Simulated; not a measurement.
# Bands of ZnInGaO₄ along high-symmetry lines

ZnInGaO₄ in the trigonal space group R3m, a = 3.361 Å and c = 26.140 Å. These bands were taken from a PBE calculation by the program (a plane-wave cutoff of 420 eV and 8 × 8 × 8 k-points). Dots are the computed points. Zero is the top of the valence band.

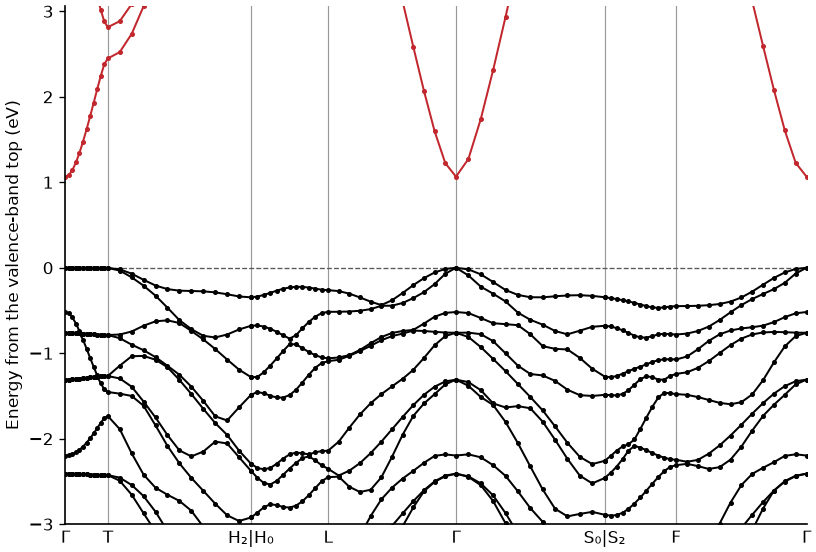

## Questions

1. Where on the path does the valence band peak?
2. Where does the lowest empty state lie?
3. Is the gap on this path direct, and how large is it?

## Answers

1. At Γ.
2. At Γ.
3. Direct, 1.07 eV.

Gaps from PBE tend to fall short of measured ones, often by a third or more. The run leaves out spin–orbit coupling, which for In splits and shifts bands noticeably. The structure is taken as given: this run doesn't tell whether it is the form that the compound takes at room conditions.

Run time: 83 s on 2 threads of Arm Neoverse V2, shared host (SCF, bands and DOS, PBE, ZnInGaO4, 7 atoms, k-mesh 8×8×8, cutoff 420 eV, dense mesh 14×14×14).
